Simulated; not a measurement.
**C2H6AlF3O: single points with varied inputs**

How do the results and run time of C2H6AlF3O respond when the settings are drawn wide?

Program: an electronic-structure code, Gaussian basis. Level of theory: the settings change from run to run. These are calculated values, not measurements.

### Step 1. The molecule

The structure was relaxed beforehand with PBE0-D4 in a triple-zeta def2 set.

13 atoms, charge 0, spin multiplicity 1.

Atoms are counted from 1 here; the program's logs count them from 0.

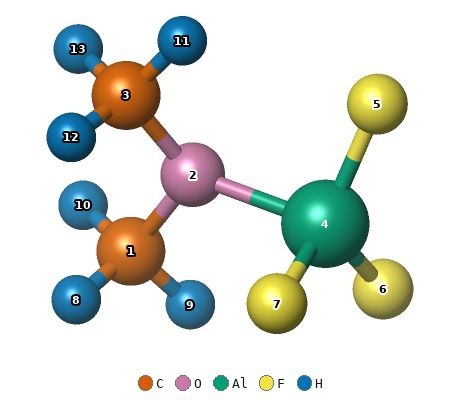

The structure; carbon orange, oxygen pink, aluminium teal, fluorine yellow, hydrogen blue; atoms are numbered from 1 in the order of the file.

### Step 2. B2GP-PLYP/def2-TZVPP

Input file in.yaml:

```yaml
crystal:
  periodic: [false, false, false]
  atoms:
    - {symbol: C, position_ang: [-0.214206, 0.254495, 1.432758]}
    - {symbol: O, position_ang: [0.252103, 0.166007, 0.082506]}
    - {symbol: C, position_ang: [1.114721, -0.949536, -0.162257]}
    - {symbol: Al, position_ang: [-0.889953, 0.757478, -1.315433]}
    - {symbol: F, position_ang: [0.179651, 0.770097, -2.576731]}
    - {symbol: F, position_ang: [-1.397107, 2.199356, -0.683884]}
    - {symbol: F, position_ang: [-2.023433, -0.448924, -1.348704]}
    - {symbol: H, position_ang: [-0.808582, -0.628322, 1.678484]}
    - {symbol: H, position_ang: [-0.822809, 1.153719, 1.497788]}
    - {symbol: H, position_ang: [0.647833, 0.332436, 2.097083]}
    - {symbol: H, position_ang: [1.426717, -0.884524, -1.202286]}
    - {symbol: H, position_ang: [0.575232, -1.882052, 0.017728]}
    - {symbol: H, position_ang: [1.980434, -0.874829, 0.497647]}
basis:
  gaussian: {orbitals: def2-TZVPP}
hamiltonian: {xc: {name: B2GP-PLYP}}
output: {forces: true}
```

On the command line:

```sh
$ dft run in.yaml --threads 4 --pin off --events-out ev --progress --plain --max-ram 11315MiB
```

Standard output (excerpt; [...] marks lines left out):

```text
Functional definition: B2GP-PLYP
  name "B2GP-PLYP"
  cite "Karton, Tarnopolsky, Lamère, Schatz & Martin, J. Phys. Chem. A 112, 12868 (2008) doi:10.1021/jp801805p"
  cite "Becke, Phys. Rev. A 38, 3098 (1988) doi:10.1103/PhysRevA.38.3098"
  cite "Lee, Yang & Parr, Phys. Rev. B 37, 785 (1988) doi:10.1103/PhysRevB.37.785"
[...]
1914 factors; integrals over basis functions are off by at most 9.5e-4 eV
[...]
mean field -18949.88688463 eV, -696.3954983156 hartree, gradient 7.0e-6 eV, S^2 0.000000; 0 other end points of the search recorded, 0 dependent functions left out
11 core orbitals not correlated: weight in the atoms' cores, before any rotation towards them, 1.000 or more for the frozen orbitals, at most 0.000 for the correlated occupied ones
reference -18949.88701639 eV, -696.3955031576 hartree; 22, 22 occupied and 279, 279 virtual orbitals, 1914 factors
second order -43.88845962 eV of doubles, -0.00000000 eV of singles
[...]
Total energy: -18965.68686185 eV, -696.9761367689 hartree
Atom 0 at    -0.214206     0.254495     1.432758 Å, force    -0.124138     0.051517     0.356354 eV/Å
Atom 1 at     0.252103     0.166007     0.082506 Å, force    -0.061842     0.117695    -0.140348 eV/Å
Atom 2 at     1.114721    -0.949536    -0.162257 Å, force     0.242857    -0.281006    -0.084170 eV/Å
Atom 3 at    -0.889953     0.757478    -1.315433 Å, force     0.013901     0.015353    -0.000185 eV/Å
Atom 4 at     0.179651     0.770097    -2.576731 Å, force    -0.001278    -0.000336    -0.012193 eV/Å
Atom 5 at    -1.397107     2.199356    -0.683884 Å, force    -0.009716     0.007280    -0.002097 eV/Å
Atom 6 at    -2.023433    -0.448924    -1.348704 Å, force    -0.012493    -0.008024    -0.004302 eV/Å
Atom 7 at    -0.808582    -0.628322     1.678484 Å, force     0.107663     0.141946    -0.048827 eV/Å
Atom 8 at    -0.822809     1.153719     1.497788 Å, force     0.109356    -0.161414    -0.006955 eV/Å
Atom 9 at     0.647833     0.332436     2.097083 Å, force    -0.141975    -0.021170    -0.119204 eV/Å
Atom 10 at     1.426717    -0.884524    -1.202286 Å, force    -0.052476    -0.014764     0.187330 eV/Å
Atom 11 at     0.575232    -1.882052     0.017728 Å, force     0.084547     0.162843    -0.021134 eV/Å
Atom 12 at     1.980434    -0.874829     0.497647 Å, force    -0.154406    -0.009920    -0.104271 eV/Å
Dipole moment:     0.681523    -0.538346     0.974169 e Å
```

It took 19 s on 4 threads of Intel Xeon Platinum 8375C at 2.90GHz, shared host; peak memory 1.2 GiB.

Largest force 0.381 eV/Å, dipole 6.27 D.

### Step 3. r2SCAN0/def2-SVP

Options: multiplicity 3, finite nuclei, D3(BJ) with three-body dispersion, high accuracy, the search for lower states set to full.

Edit in.yaml of step 2 so:

```diff
@@ -17,4 +17,7 @@
 basis:
-  gaussian: {orbitals: def2-TZVPP}
-hamiltonian: {xc: {name: B2GP-PLYP}}
+  gaussian: {orbitals: def2-SVP, nuclear_model: gaussian}
+magnetization: {spin_polarized: true, initial_magnetization: 2}
+hamiltonian: {xc: {name: r2SCAN0}, dispersion: d3bjatm}
+accuracy: high
+scf: {lower_state_search: full}
 output: {forces: true}
```

Launched as before.

Standard output (excerpt; [...] marks lines left out):

```text
Functional definition: r2SCAN0
  name "r2SCAN0"
  cite "Bursch, Neugebauer, Ehlert & Grimme, J. Chem. Phys. 156, 134105 (2022) doi:10.1063/5.0086040"
  cite "Furness, Kaplan, Ning, Perdew & Sun, J. Phys. Chem. Lett. 11, 8208 (2020) doi:10.1021/acs.jpclett.0c02405"
  cite "Furness, Kaplan, Ning, Perdew & Sun, J. Phys. Chem. Lett. 11, 9248 (2020) doi:10.1021/acs.jpclett.0c03077"
  parent r2scan
[...]
3091 factors; integrals over basis functions are off by at most 5.6e-9 eV
[...]
mean field -18944.95696004 eV, -696.2143269286 hartree, gradient 9.0e-8 eV, S^2 2.006484; 8 other end points of the search recorded, 0 dependent functions left out
[...]
reference -18944.95696336 eV, -696.2143270504 hartree; 34, 32 occupied and 98, 100 virtual orbitals, 3091 factors
Total energy: -18945.04123704 eV, -696.2174240510 hartree
[...]
Atom 3 at    -0.889953     0.757478    -1.315433 Å, force    -0.960015     0.879491    -1.463849 eV/Å
Atom 4 at     0.179651     0.770097    -2.576731 Å, force     0.131505     0.057475    -0.206119 eV/Å
Atom 5 at    -1.397107     2.199356    -0.683884 Å, force    -0.068862     0.239146     0.034439 eV/Å
Atom 6 at    -2.023433    -0.448924    -1.348704 Å, force    -0.015348    -0.188986     0.129914 eV/Å
Atom 7 at    -0.808582    -0.628322     1.678484 Å, force     0.019468    -0.619350    -0.322726 eV/Å
Atom 8 at    -0.822809     1.153719     1.497788 Å, force    -0.123512     0.023581    -0.199889 eV/Å
Atom 9 at     0.647833     0.332436     2.097083 Å, force     0.568975    -0.377481    -0.108994 eV/Å
Atom 10 at     1.426717    -0.884524    -1.202286 Å, force    -0.181747     0.076414    -0.129899 eV/Å
Atom 11 at     0.575232    -1.882052     0.017728 Å, force    -0.574098    -0.081540     0.389825 eV/Å
Atom 12 at     1.980434    -0.874829     0.497647 Å, force    -0.069787     0.201353     0.657768 eV/Å
Dipole moment:     0.659437    -0.569573     0.979351 e Å
```

Wall time 71 s (4 threads of Intel Xeon Platinum 8375C at 2.90GHz, shared host); peak memory 1.3 GiB.

Largest force 5.075 eV/Å, dipole 6.30 D, ⟨S²⟩ 2.006.

### Step 4. CAM-B3LYP/aug-pcseg-2

This run has charge -1, multiplicity 2, atoms shaken by 0.15 Å, D3(BJ) dispersion.

Input file in.yaml:

```yaml
crystal:
  periodic: [false, false, false]
  atoms:
    - {symbol: C, position_ang: [-0.107407, 0.433394, 1.501487]}
    - {symbol: O, position_ang: [0.273342, 0.087521, 0.287909]}
    - {symbol: C, position_ang: [1.352397, -0.961192, 0.004240]}
    - {symbol: Al, position_ang: [-0.782395, 1.037552, -1.343693]}
    - {symbol: F, position_ang: [0.317939, 0.994617, -2.678299]}
    - {symbol: F, position_ang: [-1.258365, 2.235598, -0.543352]}
    - {symbol: F, position_ang: [-1.953805, -0.412492, -1.226194]}
    - {symbol: H, position_ang: [-0.721653, -0.419391, 1.899624]}
    - {symbol: H, position_ang: [-1.075172, 0.935558, 1.741693]}
    - {symbol: H, position_ang: [0.548813, 0.409441, 2.056736]}
    - {symbol: H, position_ang: [1.349149, -0.937614, -1.135245]}
    - {symbol: H, position_ang: [0.745310, -1.994991, 0.035949]}
    - {symbol: H, position_ang: [2.307273, -0.806994, 0.314991]}
basis:
  gaussian: {orbitals: aug-pcseg-2}
total_charge: -1
magnetization: {spin_polarized: true, initial_magnetization: 1}
hamiltonian: {xc: {name: CAM-B3LYP}, dispersion: d3bj}
output: {forces: true}
```

Launched as before.

Standard output (excerpt; [...] marks lines left out):

```text
Functional definition: CAM-B3LYP
  name "CAM-B3LYP"
  cite "Yanai, Tew & Handy, Chem. Phys. Lett. 393, 51 (2004) doi:10.1016/j.cplett.2004.06.011"
  cite "Iikura, Tsuneda, Yanai & Hirao, J. Chem. Phys. 115, 3540 (2001) doi:10.1063/1.1383587"
  cite "Becke, Phys. Rev. A 38, 3098 (1988) doi:10.1103/PhysRevA.38.3098"
  cite "Lee, Yang & Parr, Phys. Rev. B 37, 785 (1988) doi:10.1103/PhysRevB.37.785"
  cite "Vosko, Wilk & Nusair, Can. J. Phys. 58, 1200 (1980) doi:10.1139/p80-159"
[...]
  # Exact exchange under (alpha + beta erf(omega r))/r, Becke's under what is left of 1/r.
[...]
1890 factors; their error is unknown
865 factors; integrals over basis functions are off by at most 2.6e-5 eV
[...]
mean field -18971.15208209 eV, -697.1769799079 hartree, gradient 1.1e-5 eV, S^2 0.750049; 9 other end points of the search recorded, 0 dependent functions left out
[...]
Atom 3 at    -0.782395     1.037552    -1.343693 Å, force     1.642804    -8.032418    -2.205326 eV/Å
Atom 4 at     0.317939     0.994617    -2.678299 Å, force    -1.402048     0.232143     1.540084 eV/Å
Atom 5 at    -1.258365     2.235598    -0.543352 Å, force    -1.639408     4.448163     2.270628 eV/Å
Atom 6 at    -1.953805    -0.412492    -1.226194 Å, force     1.764345     2.601604    -0.638572 eV/Å
Atom 7 at    -0.721653    -0.419391     1.899624 Å, force     0.735293    -1.015605     0.094612 eV/Å
Atom 8 at    -1.075172     0.935558     1.741693 Å, force     1.539717     1.818886    -1.405381 eV/Å
Atom 9 at     0.548813     0.409441     2.056736 Å, force    11.599644     1.247696    10.251674 eV/Å
Atom 10 at     1.349149    -0.937614    -1.135245 Å, force     0.464819     0.532223     1.300484 eV/Å
Atom 11 at     0.745310    -1.994991     0.035949 Å, force     1.947368     2.020787     1.229112 eV/Å
Atom 12 at     2.307273    -0.806994     0.314991 Å, force     2.292908     0.479972     1.871103 eV/Å
Dipole moment:    -1.737910     0.635883    -0.941273 e Å
```

It took 2.1 min on 4 threads of Intel Xeon Platinum 8375C at 2.90GHz, shared host; peak memory 5.1 GiB.

Largest force 15.531 eV/Å, ⟨S²⟩ 0.750.

### Step 5. MP2/cc-pVTZ

Set apart from the defaults: multiplicity 3, coordinates scaled by 0.96, a point charge of 0.50 e beside it.

Input file in.yaml:

```yaml
crystal:
  periodic: [false, false, false]
  atoms:
    - {symbol: C, position_ang: [-0.205638, 0.244315, 1.375448]}
    - {symbol: O, position_ang: [0.242018, 0.159366, 0.079206]}
    - {symbol: C, position_ang: [1.070132, -0.911555, -0.155767]}
    - {symbol: Al, position_ang: [-0.854355, 0.727178, -1.262816]}
    - {symbol: F, position_ang: [0.172465, 0.739293, -2.473662]}
    - {symbol: F, position_ang: [-1.341223, 2.111382, -0.656529]}
    - {symbol: F, position_ang: [-1.942496, -0.430967, -1.294756]}
    - {symbol: H, position_ang: [-0.776238, -0.603189, 1.611345]}
    - {symbol: H, position_ang: [-0.789897, 1.107570, 1.437876]}
    - {symbol: H, position_ang: [0.621920, 0.319139, 2.013200]}
    - {symbol: H, position_ang: [1.369648, -0.849143, -1.154194]}
    - {symbol: H, position_ang: [0.552222, -1.806770, 0.017019]}
    - {symbol: H, position_ang: [1.901217, -0.839836, 0.477741]}
basis:
  gaussian: {orbitals: cc-pVTZ, point_charges: [{charge: 0.50, position_ang: [5.802, -0.192, -0.851]}]}
magnetization: {spin_polarized: true, initial_magnetization: 2}
hamiltonian: {xc: {name: HF}}
correlation: {method: mp2}
output: {forces: true}
```

The command is unchanged.

Standard output (excerpt; [...] marks lines left out):

```text
Functional definition: HF
  name "HF"
  cite "Fock, Z. Phys. 61, 126 (1930) doi:10.1007/BF01340294"
  parent pbe
[...]
1751 factors; integrals over basis functions are off by at most 1.2e-3 eV
[...]
a density is far from that of the atoms, so the factors are made again for it
1792 factors; integrals over basis functions are off by at most 1.2e-3 eV
[...]
mean field -18895.88307174 eV, -694.4108947970 hartree, gradient 3.1e-6 eV, S^2 2.014247; 8 other end points of the search recorded, 0 dependent functions left out
11 core orbitals not correlated: weight in the atoms' cores, before any rotation towards them, 1.000 or more for the frozen orbitals, at most 0.000 for the correlated occupied ones
reference -18895.88307174 eV, -694.4108947970 hartree; 23, 21 occupied and 264, 266 virtual orbitals, 1792 factors
second order -38.27016211 eV of doubles, -0.00000000 eV of singles
[...]
Atom 3 at    -0.854355     0.727178    -1.262816 Å, force    -1.264748     0.929358    -1.640294 eV/Å
Atom 4 at     0.172465     0.739293    -2.473662 Å, force     1.989276     0.090813    -2.242493 eV/Å
Atom 5 at    -1.341223     2.111382    -0.656529 Å, force    -0.783975     2.538416     1.102033 eV/Å
Atom 6 at    -1.942496    -0.430967    -1.294756 Å, force    -1.818530    -2.045060     0.024726 eV/Å
Atom 7 at    -0.776238    -0.603189     1.611345 Å, force    -0.874324    -2.223605     0.106734 eV/Å
Atom 8 at    -0.789897     1.107570     1.437876 Å, force    -0.966031     1.255969    -0.020384 eV/Å
Atom 9 at     0.621920     0.319139     2.013200 Å, force     2.035171    -0.277390     1.091401 eV/Å
Atom 10 at     1.369648    -0.849143    -1.154194 Å, force     0.259382     0.082327    -1.587974 eV/Å
Atom 11 at     0.552222    -1.806770     0.017019 Å, force    -1.639869    -1.692134     0.863744 eV/Å
Atom 12 at     1.901217    -0.839836     0.477741 Å, force     1.311277     0.384838     1.934521 eV/Å
Dipole moment:     0.555331    -0.492770     0.844389 e Å
```

It took 88 s on 4 threads of Intel Xeon Platinum 8375C at 2.90GHz, shared host; peak memory 1.4 GiB.

Largest force 3.498 eV/Å, dipole 5.40 D, ⟨S²⟩ 2.014.

(Continued in part 2 of 2.)
